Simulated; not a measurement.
# Charge state +2 of V_P in BP (F-43m), part 2 of 2

One charge state (+2) of a vacancy in BP (F-43m), run in a cell of 54 host atoms with 1 P taken out.

Plane-wave PAW DFT, r2SCAN; relaxation and single points of a defect supercell at fixed charge in a uniform background.

So far: Set-up; Geometry, r2SCAN.

### 2. Geometry, r2SCAN (continued)

Level of this step: plane-wave PAW DFT, r2SCAN; relaxation of all atoms of a defect supercell at fixed charge in a uniform background; PAW set soft_1.

Relaxation path:

| step | energy less that of the first step (eV) | largest force component (eV/Å) |
| --- | --- | --- |
| 1 | 0.0000 | 2.1003 |
| 2 | -1.3308 | 0.9979 |
| 3 | -1.6797 | 0.1526 |
| 4 | -1.6602 | 0.2963 |
| 5 | -1.6873 | 0.0231 |
| 6 | -1.6878 | 0.0068 |
| 7 | -1.6878 | 0.0032 |
| 8 | -1.6878 | 0.0012 |
| 9 | -1.6878 | 0.0011 |
| 10 | -1.6878 | 0.0017 |
| 11 | -1.6879 | 0.0031 |
| 12 | -1.6878 | 0.0081 |

Relaxation step 4 was tried and not accepted.

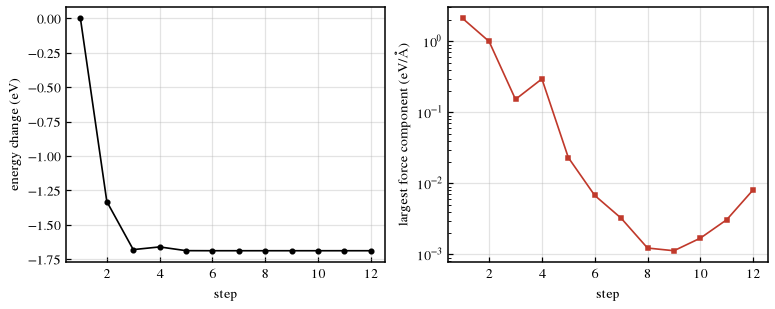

Energy and largest force along the relaxation.

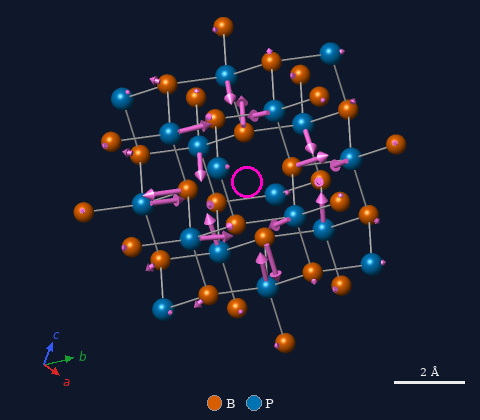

Displacements in the relaxation from the typed sites near the centre, exaggerated, the mean shift taken out; the longest in the cell stands for 0.04 Å. A ring marks the centre wherever it is empty.

The atoms that moved most (Å, from the sites as typed, ahead of the random displacement, the mean shift of all atoms taken out):

| atom | dx | dy | dz | length |
| --- | --- | --- | --- | --- |
| B32 | -0.023 | -0.024 | 0.023 | 0.040 |
| B34 | 0.024 | 0.023 | 0.023 | 0.040 |
| B16 | 0.021 | -0.022 | -0.022 | 0.037 |
| B28 | -0.022 | 0.020 | -0.022 | 0.037 |
| P4 | 0.019 | -0.023 | 0.019 | 0.036 |
| P45 | -0.020 | 0.019 | 0.019 | 0.033 |
| P8 | 0.019 | 0.018 | -0.020 | 0.033 |
| P47 | -0.014 | 0.022 | 0.019 | 0.033 |

The largest force component ends at 0.0081 eV/Å, within the tolerance of 0.02 eV/Å. The energy fell by 1.69 eV, counted from the randomly displaced start.

The atoms nearest to the centre after the run:

| atom | distance (Å) |
| --- | --- |
| B34 | 1.938 |
| B32 | 1.941 |
| B16 | 1.948 |
| B28 | 1.950 |
| P27 | 3.082 |
| P15 | 3.083 |
| P25 | 3.083 |
| P13 | 3.083 |
| P8 | 3.087 |
| P11 | 3.088 |
| P51 | 3.088 |
| P21 | 3.090 |
| P45 | 3.092 |
| P4 | 3.094 |
| P47 | 3.094 |
| P6 | 3.096 |

### 3. Single point

This run also reports how far each state near the gap is spread, and the spin density at the nuclei.

qp2_M1.point/input.yaml reads:

```yaml
crystal:
  checkpoint: "../qp2_M1.relax.run"
  host: checkpoint
total_charge: 2
basis:
  ecutwfc: 500
  xc_grid: 2
hamiltonian:
  xc: r2scan
  pseudopotentials: { kind: paw, paw: { folder: soft_1 } }
kpoints:
  mp_grid: { grid: [2, 2, 2], shift: [0.5, 0.5, 0.5] }
magnetization:
  spin_polarized: true
  initial_magnetization: 1
  spin_locking: { lock_magnetization: hard }
scf:
  occupations: { method: fixed }
  max_iter: 80
output:
  forces: true
  eigenvalues: true
  charged_corrections:
    epsilon: 9.31
    static_epsilon: 9.42
    defect_position: [0.25, 0.583333, 0.583333]
  eigenstates: { localisation: true }
  populations: true
  efg: {}
checkpoint:
  read: "../qp2_M1.relax.run"
  write: "../qp2_M1.point.run"
  compress: false
  write_wavefunctions: false
  write_every: 100000
```

Started as:

```bash
> dft run input.yaml --threads 4 --pin off --max-ram 7536MiB --backend cpu --events-out ev --progress --plain --runs-dir out
```

Numbers of over 12 decimals in the logs are rounded to 6 here.

Output:

```text
[...]
crystal.checkpoint: the structure is that of <dir>, a `relax` run, at its step 12: its result, under r2scan at a charge of 2 e; 53 atoms read, 0 with a starting moment; crystal.structure_sha256 for this input is
[...]
Crystal: 53 atoms, lattice volume = 575.102 Å³
Basis set: ecut = 500 eV, 14553 PW (Γ), exchange–correlation on 144×144×144 points (8 copies of the dense FFT grid, shifted against one another)
Bands: 158, of which v1, the nominal top of the filled ones, is band 105 counted from 1 (104 counted from 0)
Symmetry: 1 space group operations
[...]
k-points: 4 of 8 (time reversal used)
[...]
Stability of the state it starts from, as read at its close in the collinear treatment: not read, because the mixer in use, unlike msr1, does not test its closes by its own steps (another_mixer); its run was given moments
Starting moments: Σ|m| = 1 μB on 53 of 53 sites; this step starts from the density that it was given
[...]
SCF iter   1: F=—  HF=-24003.297229 eV  |F-HF|=—  |Δ(HF+E_count)|=         —  Δρ=3.24e-7 (↑3.24e-7 ↓3.08e-7)  dr2=1.71e-9  dr2_τ=4.82e-12  dr2_m=6.14e-12  M=1.000 μB ∫|m|=1.082 μB  β_m=1.20  ethr=2.59e-12  ⟨swp⟩=3.0  Hψ=2940  notcnv=0
[...]
SCF iter   2: F=-24003.297229 eV  HF=-24003.297229 eV  |F-HF|=3.57e-10  |Δ(HF+E_count)|=  3.46e-10  Δρ=2.41e-7 (↑2.38e-7 ↓2.41e-7)  dr2=1.01e-9  dr2_τ=2.49e-12  dr2_m=2.21e-13  M=1.000 μB ∫|m|=1.082 μB  ethr=1.00e-12  ⟨swp⟩=1.0  Hψ=1296  notcnv=0
SCF 1 converged in 2 iterations: F = -24003.297229 eV  dr2 = 1.01e-9
[...]
this state was not tested for a lower state beside it, because the mixer in use, unlike msr1, does not test its closes by its own steps (another_mixer; see scf.mixing.algorithm and scf.lower_state_search)
SCF converged after 2 iterations
Magnetization: 1.0000 μB (105.0000 up, 104.0000 down)
Absolute magnetization: 1.0834 μB (∫|ρ↑−ρ↓|, with the PAW one-centre terms)
[...]
Per-site moments (μB) at R_I (Å): [(0.015080, 0.782484), (0.00609626, 0.781720), (0.018382, 0.781502), [... 50 left out ...]
Free energy (F): -24003.297229 eV
[...]
Internal energy: -24003.297229 eV  (E = F + TS)
E sigma→0 (E₀):  -24003.297229 eV
Fermi energy:    9.683155 (↑ 9.641733, ↓ 9.683155) eV
[...]
--- Forces (eV/Å), atoms counted from 1 ---
  atom   1  B      0.00275609    -0.00724681     0.00417542
  atom   2  P     -0.00195046     0.00792272    -0.00303348
  [... 5 atoms left out ...]
  atom   8  P     -0.00333135     0.00104392    -0.00184504
  [... 2 atoms left out ...]
  atom  11  P     -0.00298846     0.00482737    -0.00461709
  [... 1 atom left out ...]
  atom  13  P     -0.00025698     0.00025673     0.00005222
  [... 1 atom left out ...]
  atom  15  P     -0.00209910     0.00549722    -0.00329383
  atom  16  B     -0.00018282    -0.00115672     0.00050100
  [... 8 atoms left out ...]
  atom  25  P     -0.00131402    -0.00112823     0.00042451
  [... 1 atom left out ...]
  atom  27  P     -0.00251177     0.00447641    -0.00318261
  atom  28  B     -0.00215744    -0.00066978     0.00067693
  [... 3 atoms left out ...]
  atom  32  B      0.00504102     0.00561356    -0.00403638
  [... 1 atom left out ...]
  atom  34  B      0.00166398    -0.00329600     0.00351944
  [... 19 atoms left out ...]
  max |Σ_I F_I| component: 4.41e-3 eV/Å
--- PAW observables at the nuclei: V_zz in 10²¹ V/m², potentials from the cell's mean, atoms counted from 1 ---
  [... 14 lines on atoms farther from the defect left out ...]
  atom   8  P  V_zz =    +1.297028   η = 0.2034   by run symmetry: allowed
            electrostatic potential = -1496.106977 V   contact ρ = 16083.530383 e/Å³   contact ρ_s (e/Å³): all electrons -0.012088, valence -0.012604
  [... 4 lines on atoms farther from the defect left out ...]
  atom  11  P  V_zz =    +1.253072   η = 0.2306   by run symmetry: allowed
[...]
atom  13  P  V_zz =    +1.430442   η = 0.6522   by run symmetry: allowed
[...]
atom  15  P  V_zz =    +1.375588   η = 0.3278   by run symmetry: allowed
[...]
atom  16  B  V_zz =    +2.653947   η = 0.0277   by run symmetry: allowed
[...]
atom  25  P  V_zz =    +1.392227   η = 0.7436   by run symmetry: allowed
[...]
atom  27  P  V_zz =    +1.263842   η = 0.2385   by run symmetry: allowed
[...]
atom  28  B  V_zz =    +2.683948   η = 0.0202   by run symmetry: allowed
[...]
atom  32  B  V_zz =    +2.662798   η = 0.0286   by run symmetry: allowed
[...]
atom  34  B  V_zz =    +2.575348   η = 0.0222   by run symmetry: allowed
[...]
--- Charged-cell corrections in eV (Makov–Payne, q = +2.000 e, ε = 9.310 of the electrons, 9.420 with the ions) ---
[...]
E_corr1          = +1.074377  (monopole, q²α_M/2εL)
  F Makov-Payne    = n/a  (the rows are of the electrons' constant alone; dft place-levels tells what screens the charge)
[...]
--- Band table (eV; the first three rows and the last of 8) ---
[...]
[... further k-points left out ...]
--- Löwdin populations: 53 sites ---
  site symbol       q [e]    m [muB]
     0      B      3.6763     0.0247
     1      P      4.1842     0.0072
  [... 5 atoms left out ...]
     7      P      4.1911     0.0101
  [... 2 atoms left out ...]
    10      P      4.1911     0.0109
  [... 1 atom left out ...]
    12      P      4.1919     0.0079
  [... 1 atom left out ...]
    14      P      4.1907     0.0095
    15      B      3.4573     0.0213
  [... 8 atoms left out ...]
    24      P      4.1912     0.0104
  [... 1 atom left out ...]
    26      P      4.1912     0.0108
    27      B      3.4556     0.0341
  [... 3 atoms left out ...]
    31      B      3.4566     0.0206
  [... 1 atom left out ...]
    33      B      3.4676     0.0054
  [... 19 atoms left out ...]
  spilling = 0.008896 (of n_electrons = 209.000000)
```

Wall time 30 s (4 threads of Intel Xeon Platinum 8559C (Emerald Rapids), shared host); peak memory 2.8 GiB; 1.8 min of CPU time.

From eigenstates.tsv, first k-point; energies on the run's zero. The participation number counts the atoms that a state is spread over, of 53; bands count from 0.

| spin | band | energy (eV) | occupation | participation | largest share on | share |
| --- | --- | --- | --- | --- | --- | --- |
| down | 98 | 8.454 | 1.00 | 36.9 | B42 | 0.06 |
| down | 99 | 8.570 | 1.00 | 46.2 | B20 | 0.03 |
| down | 100 | 8.813 | 1.00 | 46.0 | B10 | 0.03 |
| down | 101 | 8.852 | 1.00 | 46.2 | B14 | 0.04 |
| down | 102 | 8.896 | 1.00 | 46.0 | B9 | 0.04 |
| down | 103 | 9.683 | 1.00 | 45.6 | B9 | 0.04 |
| down | 104 | 9.740 | 0.00 | 45.3 | B9 | 0.04 |
| down | 105 | 11.221 | 0.00 | 6.4 | B34 | 0.37 |
| down | 106 | 11.737 | 0.00 | 9.2 | B32 | 0.23 |
| down | 107 | 11.754 | 0.00 | 9.4 | B28 | 0.29 |
| down | 108 | 12.112 | 0.00 | 46.1 | B32 | 0.05 |
| up | 99 | 8.507 | 1.00 | 46.1 | B20 | 0.03 |
| up | 100 | 8.760 | 1.00 | 46.1 | B10 | 0.03 |
| up | 101 | 8.772 | 1.00 | 46.2 | B14 | 0.03 |
| up | 102 | 8.882 | 1.00 | 46.0 | B9 | 0.04 |
| up | 103 | 9.623 | 1.00 | 45.6 | B9 | 0.04 |
| up | 104 | 9.642 | 1.00 | 45.4 | B9 | 0.04 |
| up | 105 | 11.215 | 0.00 | 6.4 | B34 | 0.37 |
| up | 106 | 11.682 | 0.00 | 8.8 | B28 | 0.30 |
| up | 107 | 11.693 | 0.00 | 8.9 | B16 | 0.23 |
| up | 108 | 12.084 | 0.00 | 47.3 | B28 | 0.05 |
| up | 109 | 12.092 | 0.00 | 47.3 | B32 | 0.05 |

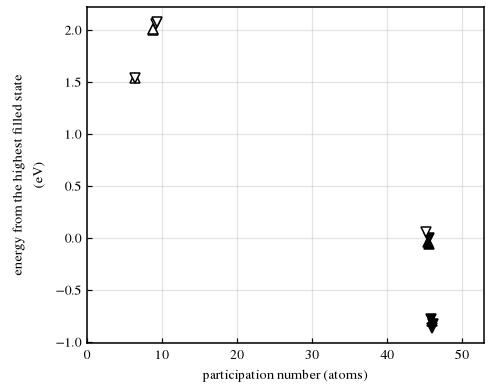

States next to the filling edge at the first k-point: energy against spread. Filled marks are occupied, open marks empty; triangles up and down are the spins.

Löwdin populations of the atoms near the centre, and their excess over far atoms of the same element, which can also hold differences between inequivalent host sites (the log counts sites from 0):

| atom | distance from the centre (Å) | electrons | excess |
| --- | --- | --- | --- |
| B34 | 1.94 | 3.468 | -0.189 |
| B32 | 1.94 | 3.457 | -0.200 |
| B16 | 1.95 | 3.457 | -0.200 |
| B28 | 1.95 | 3.456 | -0.201 |
| P27 | 3.08 | 4.191 | 0.004 |
| P15 | 3.08 | 4.191 | 0.003 |
| P25 | 3.08 | 4.191 | 0.004 |
| P13 | 3.08 | 4.192 | 0.005 |

The atoms' spheres hold 0.58 of the 1 μB, none over 0.02 μB.

Isotropic hyperfine couplings from the contact spin densities (Fermi contact term with core polarisation, no dipolar part), the largest:

| atom | isotope | distance from the centre (Å) | contact spin density (e/Å³) | A (MHz) |
| --- | --- | --- | --- | --- |
| B28 | 11B | 1.95 | 0.0566 | 12.0 |
| P43 | 31P | 5.38 | -0.0293 | -7.9 |
| P2 | 31P | 5.38 | -0.0283 | -7.6 |
| P39 | 31P | 5.38 | -0.0282 | -7.6 |
| B16 | 11B | 1.95 | 0.0314 | 6.7 |
| B32 | 11B | 1.94 | 0.0295 | 6.3 |
| P37 | 31P | 5.39 | -0.0217 | -5.8 |
| P35 | 31P | 5.38 | 0.0209 | 5.6 |
| P8 | 31P | 3.09 | -0.0121 | -3.2 |
| P4 | 31P | 3.09 | -0.0120 | -3.2 |

### 4. Results

```json
{"charge": "+2", "total moment": "1.00 μB, locked in the input", "energy gained in the first finished relaxation of this state as set up": "1.69 eV, from the randomly displaced start", "largest displacement from the ideal sites": "0.04 Å", "atoms nearest to the centre": "B 1.94, B 1.94, B 1.95, B 1.95, P 3.08, P 3.08, P 3.08, P 3.08, P 3.09, P 3.09, P 3.09, P 3.09, P 3.09, P 3.09 Å", "states at the filling edge": "highest filled above lowest empty"}
```

In words: At charge +2 the cell relaxes by 1.69 eV from its start (a figure that depends in part on that start) in its first finished relaxation; after the last one (r2SCAN) atoms stand up to 0.04 Å from the ideal sites. The energy fell by 1.688 eV from the randomly displaced start; against the sites as typed, B32 ends farthest off, by 0.04 Å, once the mean shift is taken out. Under r2SCAN at a 2×2×2 shifted mesh, the highest filled level lies above the lowest empty one, over k-points or spin channels, which fixed occupations don't describe. Under r2SCAN the spin or a carrier reads as spread out; as far as it is, those hyperfine couplings shrink as the cell grows and aren't those of a centre alone. What this leaves open: r2SCAN makes the gap too small and tends to spread out bound carriers.

[Logs are printed without paths, hosts, clocks, repeated set-up lines and the standing remarks that a program may print on its own settings, such as how far it seeks lower states.]

[Hosts, paths, dates, database ids (printed as entryN), source tags and the programs' standing remarks are cut or masked in the printed files.]

[A defect's name tells the site on which it was built; relaxed atoms can leave that site.]

[For some hosts the program warned that the k-mesh of the response run may be too coarse for force constants and the static dielectric constant; such warnings are not shown here.]
